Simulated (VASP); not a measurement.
# A slab model of a single sheet of Al2ZnS4, part 2 of 3

Aim: model a single sheet of Al2ZnS4 by a slab and find how far its highest filled level lies below the vacuum.

VASP 6.6.1; PBEsol; plane waves and PAW (S, Al, Zn).

So far. Step 2 (Relaxing the slab): The run ended after 12 ionic steps, 0.035 eV below its first step, once the forces on the free atoms met EDIFFG = -0.03.

### Step 3. Vacuum level and density of states

A static run writes the electrostatic potential without exchange and correlation (LVHAR), which is flat in the vacuum and gives the level to count from. The dipole correction cancels the field that unlike faces would set up across the vacuum.

The input, INCAR:

```
SYSTEM = Al2ZnS4
PREC = Normal
ENCUT = 300
EDIFF = 1E-06
NELM = 120
ISMEAR = 0
SIGMA = 0.05
LREAL = .FALSE.
ALGO = Fast
GGA = PS
NBANDS = 39
LORBIT = 11
LWAVE = .FALSE.
LCHARG = .TRUE.
IDIPOL = 3
LDIPOL = .TRUE.
DIPOL = 0.5 0.5 0.5
LVHAR = .TRUE.
LVACPOTAV = .TRUE.
LELF = .TRUE.
NEDOS = 1500
```

The input, POSCAR:

```
Al2ZnS4
1.0
    3.6848735720      0.0000000000      0.0000000000
   -1.8424367860      3.1911941230      0.0000000000
    0.0000000000      0.0000000000     23.9971466328
S Al Zn
4 2 1
Direct
    0.0000000000      0.0000000000      0.6877466542
    0.6666666670      0.3333333330      0.5570276422
    0.0000000000      0.0000000000      0.4518161243
    0.6666666670      0.3333333330      0.3157566458
    0.6666666670      0.3333333330      0.6488249233
    0.3333333330      0.6666666670      0.4974146759
    0.0000000000      0.0000000000      0.3401673162
```

The input, KPOINTS:

```
Automatic mesh
0
Gamma
9 9 1
0 0 0
```

The input, KPOINTS_OPT:

```
Line mode
14
Line-mode
Reciprocal
  0.00000000   0.00000000   0.00000000 GAMMA
  0.50000000   0.00000000   0.00000000 M

  0.50000000   0.00000000   0.00000000 M
  0.33333333   0.33333333   0.00000000 K

  0.33333333   0.33333333   0.00000000 K
  0.00000000   0.00000000   0.00000000 GAMMA
```

The projector-augmented-wave data sets are S, Al and Zn (PBE family, release 64).

Run with:

```console
$ mpirun -np 4 vasp_std
```

The log of the run:

```text
[banner, memory and clock lines left out]
running    4 mpi-ranks, on    1 nodes
 distrk:  each k-point on    4 cores,    1 groups
 distr:  one band on    1 cores,    4 groups

 POSCAR found type information on POSCAR S AlZn
 POSCAR found :  3 types and       7 ions
 [... a notice as in an earlier step ...]

 LDA part: xc-table for (Slater+PW92), standard interpolation
|                                                                             |
|           W    W    AA    RRRRR   N    N  II  N    N   GGGG   !!!           |
|           W    W   A  A   R    R  NN   N  II  NN   N  G    G  !!!           |
|           W    W  A    A  R    R  N N  N  II  N N  N  G       !!!           |
|           W WW W  AAAAAA  RRRRR   N  N N  II  N  N N  G  GGG   !            |
|           WW  WW  A    A  R   R   N   NN  II  N   NN  G    G                |
|           W    W  A    A  R    R  N    N  II  N    N   GGGG   !!!           |
|                                                                             |
|     The number of bands has been changed from the values supplied in        |
|     The orbitals not found in the WAVECAR file will be initialized with     |
|     random numbers, which is usually adequate. For correlated               |
|     calculations, however, you should redo the groundstate calculation.     |
|     I found NBANDS = 39. Now, NBANDS = 40.                                  |
|                                                                             |

 POSCAR, INCAR and KPOINTS ok, starting setup
 FFT: planning ... GRIDC
 FFT: planning ... GRID_SOFT
 FFT: planning ... GRID
 WAVECAR not read
 entering main loop
       N       E                     dE             d eps       ncg     rms          rms(c)
DAV:   1     0.188810071627E+03    0.18881E+03   -0.12197E+04  1016   0.568E+02
DAV:   2    -0.115200046010E+02   -0.20033E+03   -0.19001E+03  1184   0.163E+02
DAV:   3    -0.343931109774E+02   -0.22873E+02   -0.22624E+02  1192   0.583E+01
DAV:   4    -0.350567275819E+02   -0.66362E+00   -0.66278E+00  1192   0.107E+01
DAV:   5    -0.350755853360E+02   -0.18858E-01   -0.18856E-01  1336   0.170E+00    0.125E+01
RMM:   6    -0.335351947290E+02    0.15404E+01   -0.20969E+00  1243   0.588E+00    0.946E+00
RMM:   7    -0.335046887880E+02    0.30506E-01   -0.93697E-01  1157   0.381E+00    0.266E+00
RMM:   8    -0.335837424426E+02   -0.79054E-01   -0.17393E-01  1325   0.173E+00    0.264E+00
RMM:   9    -0.334337601308E+02    0.14998E+00   -0.34357E-02  1187   0.843E-01    0.773E-01
RMM:  10    -0.334209652430E+02    0.12795E-01   -0.24491E-02  1219   0.608E-01    0.506E-01
RMM:  11    -0.334145718931E+02    0.63933E-02   -0.30201E-03  1297   0.269E-01    0.200E-01
RMM:  12    -0.334151628675E+02   -0.59097E-03   -0.79993E-04  1343   0.119E-01    0.267E-01
RMM:  13    -0.334138419252E+02    0.13209E-02   -0.28830E-04  1308   0.865E-02    0.683E-02
RMM:  14    -0.334138710661E+02   -0.29141E-04   -0.10092E-04  1327   0.399E-02    0.711E-02
RMM:  15    -0.334138121994E+02    0.58867E-04   -0.17642E-05  1365   0.182E-02    0.185E-02
RMM:  16    -0.334138244408E+02   -0.12241E-04   -0.99841E-06  1254   0.110E-02    0.186E-02
RMM:  17    -0.334138347475E+02   -0.10307E-04   -0.37214E-06  1229   0.755E-03    0.593E-03
RMM:  18    -0.334138698797E+02   -0.35132E-04   -0.39348E-06  1177   0.596E-03    0.741E-03
RMM:  19    -0.334138983740E+02   -0.28494E-04   -0.24763E-06  1157   0.414E-03    0.497E-03
RMM:  20    -0.334139109522E+02   -0.12578E-04   -0.67671E-07  1091   0.237E-03    0.431E-03
RMM:  21    -0.334139222548E+02   -0.11303E-04   -0.28655E-07  1079   0.162E-03    0.346E-03
RMM:  22    -0.334139267915E+02   -0.45368E-05   -0.99003E-08   970   0.108E-03    0.101E-03
RMM:  23    -0.334139291633E+02   -0.23718E-05   -0.34107E-08   846   0.762E-04    0.778E-04
RMM:  24    -0.334139301709E+02   -0.10076E-05   -0.11772E-08   797   0.706E-04    0.105E-03
RMM:  25    -0.334139307074E+02   -0.53647E-06   -0.95142E-09   741   0.633E-04
|                                                                             |
|           W    W    AA    RRRRR   N    N  II  N    N   GGGG   !!!           |
|           W    W   A  A   R    R  NN   N  II  NN   N  G    G  !!!           |
|           W    W  A    A  R    R  N N  N  II  N N  N  G       !!!           |
|           W WW W  AAAAAA  RRRRR   N  N N  II  N  N N  G  GGG   !            |
|           WW  WW  A    A  R   R   N   NN  II  N   NN  G    G                |
|           W    W  A    A  R    R  N    N  II  N    N   GGGG   !!!           |
|                                                                             |
|     Did not find any points to average over, which means that no vacuum     |
|     field-free region was found. Please increase the size of  your cell     |
|     in the dimension of the dipole correction to obtain accurate            |
|     workfunction values.                                                    |
|                                                                             |

   1 F= -.33413931E+02 E0= -.33412084E+02  d E =-.369408E-02
 Start KPOINTS_OPT (optional k-point list driver)
k-point batch [1-12\42]
       N       E                     dE             ncg
DAV:   1    -0.450130373607E+03   -0.48671E+04      992
DAV:   2    -0.287144584451E+04   -0.24213E+04     1144
DAV:   3    -0.316811821965E+04   -0.29667E+03     1208
DAV:   4    -0.317717671337E+04   -0.90585E+01     1248
DAV:   5    -0.317739344164E+04   -0.21673E+00     1320
DAV:   6    -0.317740050317E+04   -0.70615E-02     1336
DAV:   7    -0.317740075638E+04   -0.25322E-03     1408
DAV:   8    -0.317740076307E+04   -0.66836E-05     1192
DAV:   9    -0.317740076320E+04   -0.13059E-06      808
[...]
k-point batch [37-42\42]
       N       E                     dE             ncg
DAV:   1     0.473301942582E+04   -0.78823E+03      488
DAV:   2     0.348475472234E+04   -0.12483E+04      600
DAV:   3     0.333387903925E+04   -0.15088E+03      616
DAV:   4     0.332948103446E+04   -0.43980E+01      632
DAV:   5     0.332938421115E+04   -0.96823E-01      640
DAV:   6     0.332938107772E+04   -0.31334E-02      664
DAV:   7     0.332938098001E+04   -0.97704E-04      688
DAV:   8     0.332938097931E+04   -0.70716E-06      608
```

Elapsed: 40 s, on 4 MPI ranks of Intel Xeon Platinum 8175M at 2.50GHz (Skylake/Cascade Lake), shared host; peak memory 0.62 GiB; 2.3 min of CPU time.

OUTCAR, selected parts (step 3):

```text
The static configuration has the point symmetry C_3v.

 Found     12 irreducible k-points:

   k-points           NKPTS =     12   k-points in BZ     NKDIM =     12   number of bands    NBANDS=     40

   NELECT =      42.0000    total number of electrons

 dipolmoment           0.000000      0.000000     -0.215423 electrons x Angstroem

 E-fermi :   0.0390

 k-point     1 :       0.0000    0.0000    0.0000
  band No.  band energies     occupation
    ...
     15      -3.0355      2.00000
     16      -3.0355      2.00000
     17      -2.5696      2.00000
     18      -2.5695      2.00000
     19      -1.3408      2.00000
     20       0.1833      0.00004
     21       0.2365      0.00000
     22       0.2366      0.00000
     23       1.5492      0.00000
     24       2.0328      0.00000
    ...

 k-point     2 :       0.1111    0.0000    0.0000
  band No.  band energies     occupation
    ...
     17      -2.9841      2.00000
     18      -2.4906      2.00000
     19      -1.2283      2.00000
     20      -0.5415      2.00000
     21       0.0145      1.51137
     22       0.7519      0.00000
     23       1.9421      0.00000
     24       2.2329      0.00000
     25       2.6997      0.00000
     26       3.0411      0.00000
    ...

  Total       -1.9759614     -1.9759614     -0.3607984      0.0000000      0.0000000      0.0000000
  in kB      -11.2189862    -11.2189862     -2.0485178      0.0000000      0.0000000      0.0000000
  external PRESSURE =      -8.1621634 kB  Pullay stress =       0.0000000 kB

 POSITION                                       TOTAL-FORCE (eV/Angst)
 -----------------------------------------------------------------------------------
      0.00000      0.00000     16.50396         0.000000      0.000000     -0.006213
      1.84244      1.06373     13.36707         0.000000      0.000000      0.007580
      0.00000      0.00000     10.84230         0.000000      0.000000     -0.000049
      1.84244      1.06373      7.57726         0.000000      0.000000      0.006944
      1.84244      1.06373     15.56995        -0.000000     -0.000000     -0.007596
     -0.00000      2.12746     11.93653         0.000000      0.000000     -0.011860
      0.00000      0.00000      8.16304        -0.000000      0.000000      0.011194
 -----------------------------------------------------------------------------------
    total drift:                               -0.000026     -0.000016     -0.000029

  FREE ENERGIE OF THE ION-ELECTRON SYSTEM (eV)
  ---------------------------------------------------
  free  energy   TOTEN  =       -33.4139307074 eV

  energy  without entropy=      -33.4102366234  energy(sigma->0) =      -33.41208367

 vacuum level on the upper side and lower side of the slab         3.287         6.602

 total charge
# of ion       s       p       d       tot
------------------------------------------
    1        1.323   2.430   0.000   3.753
    2        1.325   2.435   0.000   3.760
    3        1.329   2.402   0.000   3.731
    4        1.320   2.421   0.000   3.741
    5        0.378   0.366   0.000   0.744
    6        0.344   0.317   0.000   0.661
    7        0.580   0.542   9.789  10.912
--------------------------------------------------
tot          6.600  10.914   9.789  27.303

[... 6 parts as in an earlier step ...]

[... 6 further parts left out ...]
```

Numbers from this step:

```
electronic cycles                          : 25
Fermi energy                               : 0.039 eV
DOS at the Fermi level                     : 3.059 states/eV/cell
dipole moment                              : 0, 0, -0.2154 e·Å
vacuum levels                              : 3.287, 6.602 eV
work functions of the upper and lower face : 3.248, 6.563 eV
```

The electronic bands at the labelled points (eV, zero at the Fermi level; # counts the bands kept):

| point | #14 | #15 | #16 | #17 | #18 | #19 | #20 | #21 |
| --- | --- | --- | --- | --- | --- | --- | --- | --- |
| Γ | -2.61 | -1.38 | 0.14 | 0.20 | 0.20 | 1.51 | 1.99 | 2.67 |
| M | -3.04 | -2.82 | -1.37 | -0.84 | -0.05 | 0.54 | 1.46 | 2.94 |
| K | -3.96 | -3.16 | -2.53 | -0.62 | 0.79 | 2.19 | 3.22 | 3.32 |
| Γ | -2.61 | -1.38 | 0.14 | 0.20 | 0.20 | 1.51 | 1.99 | 2.67 |

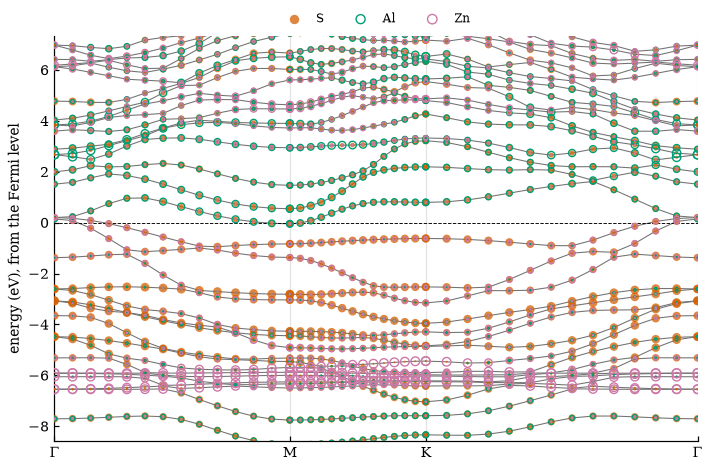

Electronic bands along the path; dots are coloured as in the legend, and their area grows with the weight.

The density of states has structure finer than the step of the table below, so its rows give means over 2 eV, whole bins alone (the curve runs from -12.0 to 7.93 eV). Peaks (eV: height): total -6.3: 18.4, -5.9: 22.7, -5.4: 10.7, 5.6: 10.8; S s -11.8: 2.85, 4.3: 0.391; S p -6.4: 3.08, -5.4: 3.59, -2.8: 4.32, -2.6: 3.36; Al s -8.4: 0.705, -7.6: 0.643, 1.7: 0.617, 2.0: 0.715; Al p 3.0: 0.814, 3.2: 0.623, 3.6: 0.708, 5.6: 0.708.

Means over bins of 0.076 eV. The density of states by energy, zero at the Fermi level; means over each step; 7 of 8 lines; values in states/eV/cell:

```
energy (eV)  total     S s    S p     Al s    Al p     Zn s     Zn p
        -10      0       0      0        0       0        0        0
         -8   1.64  0.0556  0.441    0.216  0.0267   9.8e-4   6.9e-4
         -6   7.94  0.0748   1.25   0.0653   0.143   0.0513   0.0169
         -4   3.99  0.0498   1.64   0.0162   0.115    0.138   0.0309
         -2   2.38  0.0214   1.04  0.00710  0.0179   0.0431    0.139
          0   1.93  0.0437  0.567   0.0836  0.0489   0.0130   0.0554
          2   2.57  0.0971  0.359    0.269   0.141  0.00176  0.00340
          4   4.95   0.133  0.428   0.0512   0.362    0.132   0.0828
          6   5.43  0.0781  0.505   0.0430   0.269   0.0827    0.126
```

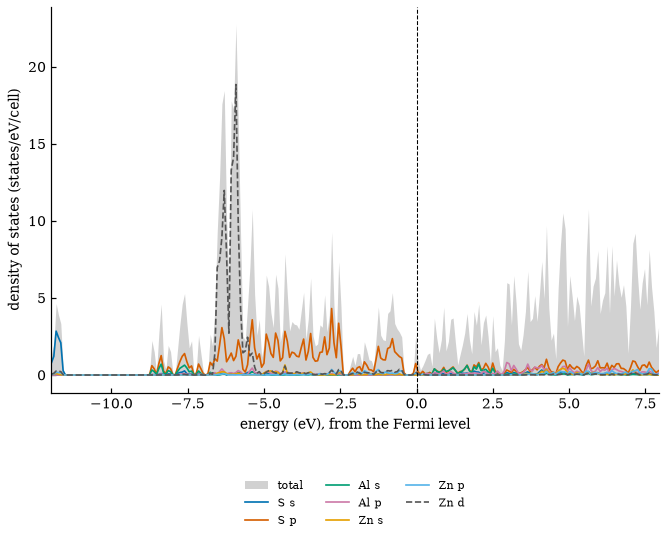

Density of states, plotted against energy.

The planar average of the electrostatic potential oscillates, so the rows of the table below give means over windows of 1 Å about each position, cut where the curve ends. Its maxima inside the range that stand out by 2 % of the span (Å: eV): 1.2: 6.57, 9.4: 3.76, 11.4: -9.55, 12.7: -4.99, 14.3: 0.508. Its minima: 7.7: -12.0, 10.9: -11.8, 11.9: -11.3, 13.3: -11.0, 16.3: -14.5.

Zero at the Fermi level. Planar average of the electrostatic potential against height; means over each step:

```csv
height (Å),planar average of the electrostatic potential (eV)
0,6.02
1,6.57
2,6.57
3,6.56
4,6.56
5,6.54
6,6.08
7,-1.98
8,-7.45
9,1.94
10,0.488
11,-10.4
12,-9.57
13,-8.22
14,-3.32
15,-5.28
16,-13.7
17,-6.04
18,2.66
19,3.22
20,3.25
21,3.25
22,3.25
23,3.25
```

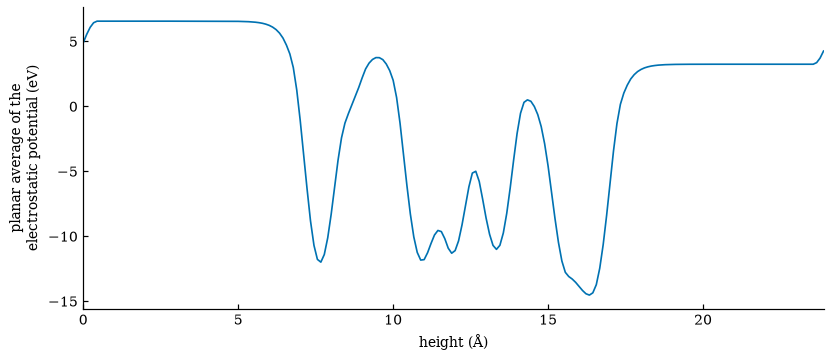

Planar average of the electrostatic potential against height.

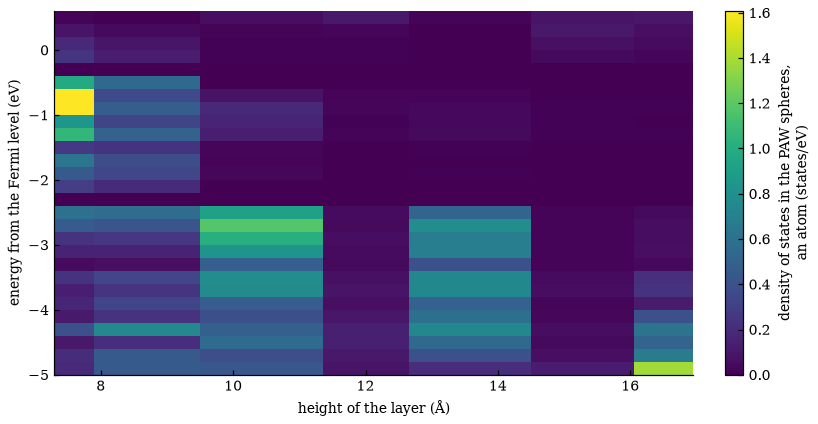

Density of states in the PAW spheres, an atom over height of the layer and energy from the Fermi level.

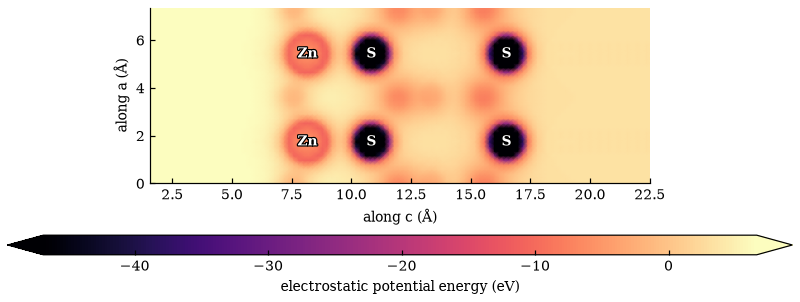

Electrostatic potential energy in the ca plane at fractional y = 0.000, with atoms of S and Zn within 0.2 Å of it. With pseudopotentials it is smooth inside the atoms' cores, unlike the true potential. The map starts off the cell's origin, so that atoms lie inside it. The far vacuum is left out of the map.

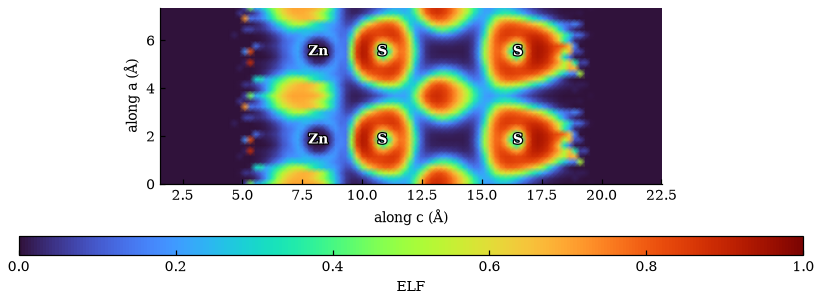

ELF in the ca plane at fractional y = 0.000, with atoms of S and Zn within 0.2 Å of it. It is the smooth field of the valence electrons, not physical close to the nuclei. The map starts off the cell's origin, so that atoms lie inside it. The far vacuum is left out of the map.

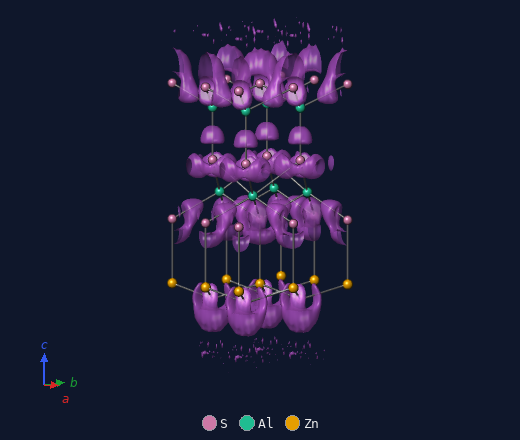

Surface of ELF = 0.85. 2×2×1 cells are drawn. Bonds to atoms that aren't drawn are left out.

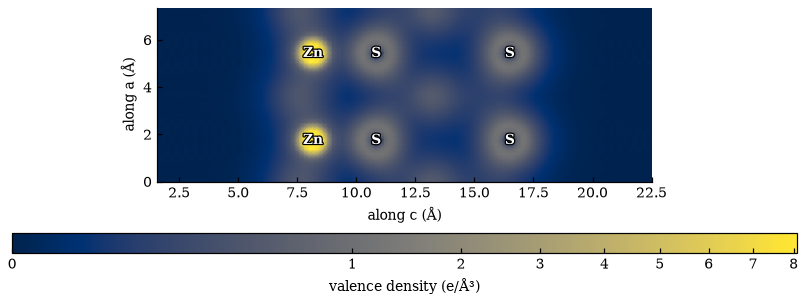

Valence density in the ca plane at fractional y = 0.000, with atoms of S and Zn within 0.2 Å of it. It is the smooth field of the valence electrons, not physical close to the nuclei. The map starts off the cell's origin, so that atoms lie inside it. The colour scale is stretched toward low values. The far vacuum is left out of the map.

The map of layer states is cut here 0.5 eV above the Fermi level, so it leaves out the states above that, and it starts at -5 eV, leaving out a taller peak below that would set the scale.

The vacuum level lies 3.25 eV above the Fermi level at the upper face; the two faces differ by 3.32 eV, the step that the slab's dipole of -0.215 e·Å makes.

VASP counts the dipole in electrons times Å, so a positive number points the physical dipole along −c.

The program found no field-free point at its default tolerance, but its printed level agrees with the flat part of the planar average.

On this mesh the fine structure of the density of states is sampling noise, and high empty states may be cut by the number of bands.

### Step 4. Putting the energies together

This step: slab, PBEsol; plane waves and PAW (VASP 6.6.1).

This step runs nothing: it gathers the runs above.

(Continued in part 3 of 3.)

[Lines on the potential files, build, host, timing and source positions are cut from VASP's logs without a mark.]

[Logs are printed without paths, hosts, clocks, repeated set-up lines and the standing remarks that a program may print on its own settings, such as how far it seeks lower states.]

[Hosts, paths, dates, database ids (printed as entryN), source tags and the programs' standing remarks are cut or masked in the printed files.]

[Runs that stopped without an error message from VASP are left out.]

[In band tables of VASP the shares of atoms and orbitals are scaled to a sum of 1 inside the atoms' spheres.]
